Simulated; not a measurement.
# Bands, cutoff and cost in G0W0 for Ga2Se3 (Cc), part 2 of 2

How do accuracy and time trade against each other in G0W0 on Ga2Se3 (Cc)?

G0W0 on LDA, plane waves, PAW; PAW set soft_1. Known limits of the many-body steps: not at the basis limit; no spin-orbit coupling; coarse k mesh.

So far. Step 4 (1024 empty bands, screening to 150 eV): Against the run with 4×4×2 mesh, 476 empty bands, screening to 90 eV, PAW set soft_1 files, the gap moves by +0.001 eV.

### Step 5. Changing the k mesh: 2×2×2 mesh, 476 empty bands, screening to 90 eV, PAW set soft_1 files

A second mesh at equal bands and cutoff isolates the sampling error. Bands and cutoff differ from the step before, so it is read against an earlier run that matches them.

input.yaml

```yaml
crystal:
  lattice:
    - [3.33, -5.825, 0.0]
    - [3.33, 5.825, 0.0]
    - [-2.0713146338, 0.0, 6.3297121331]
  atoms:
    - { symbol: Ga, position: [0.2131, 0.7267, 0.9967] }
    - { symbol: Ga, position: [0.7267, 0.2131, 0.4967] }
    - { symbol: Ga, position: [0.5798, 0.4202, 0.0] }
    - { symbol: Ga, position: [0.4202, 0.5798, 0.5] }
    - { symbol: Se, position: [0.6161, 0.1017, 0.1073] }
    - { symbol: Se, position: [0.1017, 0.6161, 0.6073] }
    - { symbol: Se, position: [0.2504, 0.414, 0.1116] }
    - { symbol: Se, position: [0.414, 0.2504, 0.6116] }
    - { symbol: Se, position: [0.9481, 0.7895, 0.1368] }
    - { symbol: Se, position: [0.7895, 0.9481, 0.6368] }
kpoints:
  mp_grid: { grid: [2, 2, 2] }
hamiltonian:
  xc: lda
  pseudopotentials: { kind: paw, paw: { folder: soft_1 }, xc_functional: pbe }
scf:
  occupations: { method: fixed }
gw:
  n_empty_bands: 476
  ecut_chi: 90
  qp_bands: [v3, c3]
  qp_kpoints: band_edges
  screening: { model: contour_deformation }
```

Launch:

```bash
> dft run input.yaml --threads 3 --pin off --max-ram 92160MiB --backend cuda --events-out ev --progress --plain --runs-dir out --devices 1 --max-vram 13GiB
```

Numbers of over 12 decimals in the logs are rounded to 6 here.

The log of the run:

```text
GPUs: using 1 of 1 available (devices: 1).
[...]
GPU FFT provider: cuFFT
GPU libraries: cuBLAS 13.8.2, cuFFT 12.4.0, cuSOLVER 12.3.4
Crystal: 10 atoms, lattice volume = 245.558 Å³
Basis set: ecut = 420 eV, 4803 PW (Γ)
Bands: 89, of which v1, the nominal top of the filled ones, is band 74 counted from 1 (73 counted from 0)
Symmetry: 2 space group operations
[...]
k-points: 6 of 8
[...]
1    73      6.1077   -17.8183     2.1785   -15.3366  0.7205     5.8002     5.8046  root
[...]
5    74      5.6638   -17.0760     2.3421   -14.4064  0.7076     5.3303     5.3364  root
     5    75      9.0590    -9.4033    -4.0752   -14.0673  0.7475     9.6664     9.6478  root
     5    76      9.0590    -9.4033    -4.0752   -14.0673  0.7475     9.6664     9.6478  root
     5    77      9.2421   -10.3396    -4.1003   -15.0617  0.7407     9.8854     9.8640  root
[key lines of the parts left out:]
SCF converged after 10 iterations
Free energy (F): -47132.699844 eV
Fermi energy:    6.523452 eV
```

The job ended after 22 s (1 × NVIDIA H100 80GB HBM3 (shared by 6 runs) with 3 threads of AMD EPYC 7R13 (Zen 3), shared host; peak memory 1.7 GiB).

Numbers from this step:

* bands summed: 550
* RPA ε∞ on this mesh (eigenvalues): 13.19, 15.18, 20.54
* plane waves in the screening matrix: 471
* G0W0 gap on the mesh: 1.937 eV
* k of the valence top: 0, 0, 0
* k of the conduction bottom: 0, 0, 0
* starting gap on the mesh: 0.9778 eV
* least direct G0W0 gap on the computed points: 1.937 eV

Against the run with 4×4×2 mesh, 476 empty bands, screening to 90 eV, PAW set soft_1 files, the gap moves by −0.11 eV.

### Step 6. Changing the frequency model: 4×4×2 mesh, 476 empty bands, screening to 90 eV, plasmon pole, PAW set soft_1 files

A plasmon pole stands in for the full frequency dependence of the screening; this run shows what that costs in accuracy.

Changes to input.yaml since step 5:

```diff
@@ -17,3 +17,3 @@
 kpoints:
-  mp_grid: { grid: [2, 2, 2] }
+  mp_grid: { grid: [4, 4, 2] }
 hamiltonian:
@@ -28,2 +28,2 @@
   qp_kpoints: band_edges
-  screening: { model: contour_deformation }
+  screening: { model: godby_needs }
```

The log of the run:

```text
GPUs: using 1 of 1 available (devices: 1).
[...]
GPU FFT provider: cuFFT
GPU libraries: cuBLAS 13.8.2, cuFFT 12.4.0, cuSOLVER 12.3.4
Crystal: 10 atoms, lattice volume = 245.558 Å³
Basis set: ecut = 420 eV, 4803 PW (Γ)
Bands: 89, of which v1, the nominal top of the filled ones, is band 74 counted from 1 (73 counted from 0)
Symmetry: 2 space group operations
[...]
k-points: 14 of 32 (time reversal used)
[...]
1    73      6.0955   -17.6461     1.9334   -15.3375  0.7828     5.7193     5.7202  root
[...]
12    74      6.3456   -17.7341     1.9788   -15.3783  0.7819     5.9676     5.9686  root
    12    75      8.0599   -10.3196    -3.5958   -14.6675  0.8004     8.8151     8.8119  root
    12    76      8.3221    -8.9555    -3.7161   -13.2724  0.8030     8.9252     8.9229  root
    12    77      8.6438    -7.3570    -3.7332   -11.5217  0.8099     9.0765     9.0753  root
[key lines of the parts left out:]
SCF converged after 10 iterations
Free energy (F): -47132.901070 eV
Fermi energy:    6.512024 eV
```

Elapsed: 59 s, on 1 × NVIDIA H100 80GB HBM3 (shared by 6 runs) with 3 threads; peak memory 2.9 GiB; 2 min of CPU time.

Numbers from this step:

- bands summed: 550
- plasmon-pole fit frequency: 28.83 eV
- RPA ε∞ on this mesh (eigenvalues): 8.696, 9.220, 11.68
- plane waves in the screening matrix: 471
- G0W0 gap on the mesh: 2.114 eV
- k of the valence top: 0, 0, 0
- k of the conduction bottom: 0, 0, 0
- starting gap on the mesh: 0.9838 eV
- least direct G0W0 gap on the computed points: 2.114 eV

Against the run with 4×4×2 mesh, 476 empty bands, screening to 90 eV, PAW set soft_1 files, the gap moves by +0.07 eV.

### Step 7. Changing the files: 4×4×2 mesh, 476 empty bands, screening to 90 eV, hard PAW files

Other atomic data (hard PAW) test the pseudisation: the cutoff goes from 420 to 1020 eV and the valence electrons from 148 to 180, which opens shells that were frozen.

This step: G0W0 on LDA, plane waves, PAW.

Changes to input.yaml since step 6:

```diff
@@ -20,3 +20,3 @@
   xc: lda
-  pseudopotentials: { kind: paw, paw: { folder: soft_1 }, xc_functional: pbe }
+  pseudopotentials: { kind: paw, source: dft }
 scf:
@@ -28,2 +28,2 @@
   qp_kpoints: band_edges
-  screening: { model: godby_needs }
+  screening: { model: contour_deformation }
```

The log of the run:

```text
GPUs: using 1 of 1 available (devices: 1).
[...]
GPU FFT provider: cuFFT
GPU libraries: cuBLAS 13.8.2, cuFFT 12.4.0, cuSOLVER 12.3.4
Crystal: 10 atoms, lattice volume = 245.558 Å³
Basis set: ecut = 1020 eV, 18225 PW (Γ)
Bands: 108, of which v1, the nominal top of the filled ones, is band 90 counted from 1 (89 counted from 0)
Symmetry: 2 space group operations
[...]
k-points: 14 of 32 (time reversal used)
[...]
1    89      7.3390   -17.6469     1.9609   -15.3373  0.7358     6.9858     6.9902  root
[...]
12    90      7.5887   -17.7345     2.0026   -15.3772  0.7354     7.2295     7.2341  root
    12    91      9.3025   -10.3313    -3.6404   -14.6808  0.7688    10.0327    10.0116  root
    12    92      9.5650    -8.9742    -3.7333   -13.2938  0.7704    10.1640    10.1513  root
    12    93      9.8872    -7.3547    -3.7174   -11.5201  0.7793    10.3415    10.3351  root
[key lines of the parts left out:]
SCF converged after 10 iterations
Free energy (F): -65657.056777 eV
Fermi energy:    7.755692 eV
```

The job ended after 2.2 min (1 × NVIDIA H100 80GB HBM3 (shared by 6 runs) with 3 threads; peak memory 4.7 GiB).

Numbers from this step:

| Quantity | Value |
| --- | --- |
| bands summed | 566 |
| RPA ε∞ on this mesh (eigenvalues) | 8.703, 9.225, 11.68 |
| plane waves in the screening matrix | 471 |
| G0W0 gap on the mesh | 2.048 eV |
| k of the valence top | 0, 0, 0 |
| k of the conduction bottom | 0, 0, 0 |
| starting gap on the mesh | 0.9846 eV |
| least direct G0W0 gap on the computed points | 2.048 eV |

Against the run with 4×4×2 mesh, 476 empty bands, screening to 90 eV, PAW set soft_1 files, the gap moves by +0.003 eV.

### Step 8. Convergence and cost

Times are wall times on 1 × NVIDIA H100 80GB HBM3 (shared by 6 runs) with 3 threads of AMD EPYC 7R13 (Zen 3), shared host, good to a factor of about two.

```csv
mesh,files,frequency,bands summed,cutoff (eV),start (eV),G0W0 (eV),time,host memory (GiB)
4×4×2,PAW set soft_1,contour deformation,242,45,0.984,2.046,21 s,1.5
4×4×2,PAW set soft_1,contour deformation,550,90,0.984,2.045,63 s,2.4
4×4×2,PAW set soft_1,contour deformation,1098,150,0.984,2.046,2.2 min,4.9
2×2×2,PAW set soft_1,contour deformation,550,90,0.978,1.937,22 s,1.7
4×4×2,PAW set soft_1,plasmon pole,550,90,0.984,2.114,59 s,2.9
4×4×2,hard PAW,contour deformation,566,90,0.985,2.048,2.2 min,4.7
```

How the two edges are built up, in eV (the quasiparticle level is the starting level plus Σx plus Σc less Vxc):

```csv
run,edge,start,Σx,Σc,Vxc,Z,QP
242 bands,valence top,6.51,-18.00,2.30,-15.73,0.74,6.54
242 bands,conduction bottom,7.50,-10.75,-3.02,-14.86,0.78,8.59
550 bands,valence top,6.51,-18.00,1.93,-15.73,0.74,6.17
550 bands,conduction bottom,7.50,-10.75,-3.40,-14.86,0.77,8.22
1098 bands,valence top,6.51,-18.00,1.73,-15.73,0.74,5.97
1098 bands,conduction bottom,7.50,-10.75,-3.59,-14.86,0.77,8.02
```

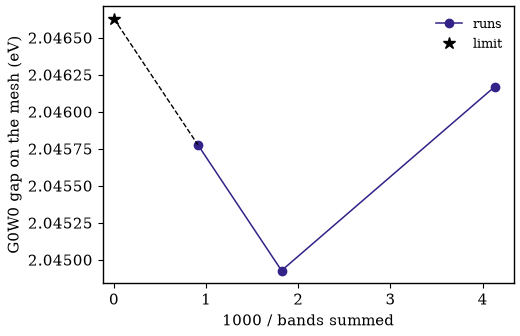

The gap against one over the number of bands; the dashed line carries the two highest rungs to the limit.

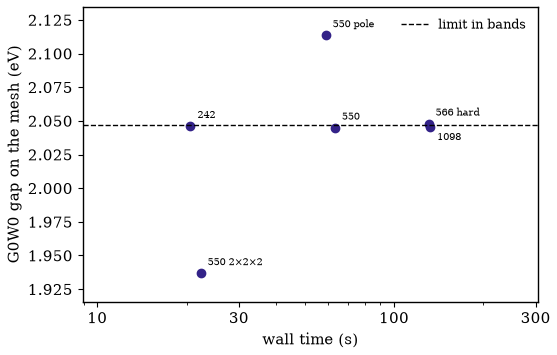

Result against wall time.

### Step 9. Outcome

```json
{
  "242 bands, 45 eV": "2.046 eV",
  "550 bands, 90 eV": "2.045 eV",
  "1098 bands, 150 eV": "2.046 eV",
  "estimated limit in bands and cutoff": "2.05 eV",
  "mesh and start": "4×4×2, LDA"
}
```

What this shows: A line in one over the bands through the two highest rungs gives 2.05 eV, +0.001 eV from the top rung; the pair below gives 2.04 eV, in fair agreement. The rungs stand 0.00 eV (242 bands), 0.00 eV (550 bands) and 0.00 eV (1098 bands) from it. From 242 to 1098 bands the gap moves by −0.0004 eV while the time grows 6.4-fold. Σc changes by −0.57 eV at the valence top and −0.57 eV at the conduction bottom, so the levels themselves move more than the gap between them. On the 2×2×2 mesh in place of 4×4×2 the gap differs by −0.11 eV, of which −0.01 eV is already in the start. The plasmon-pole model gives +0.07 eV against contour deformation, 6 % of the correction, and saved no time in this program. Hard PAW files move the gap by +0.003 eV at equal bands and cutoff, +0.001 eV of it in the start. The 4×4×2 mesh is coarse for this cell (its supercell is 13 Å along the shortest edge). The RPA ε∞ on it, from the LDA start, is 8.69, 9.21 and 11.66; such meshes misread the long-range screening, most where the gap is narrow. The many-body steps are scalar-relativistic: spin-orbit coupling is not in them.

[Paths, hosts, dates, memory and timing lines, banners, echoed tables and standing remarks are left out of the program output.]

[Logs are printed without paths, hosts, clocks, repeated set-up lines and the standing remarks that a program may print on its own settings, such as how far it seeks lower states.]

[Runs of the session that timed out or met a known fault of the program may be left out.]

[Cells called generated may have been cut or substituted from an entry of the Crystallography Open Database or the Materials Project.]

[Hosts, paths, dates, database ids (printed as entryN), source tags and the programs' standing remarks are cut or masked in the printed files.]
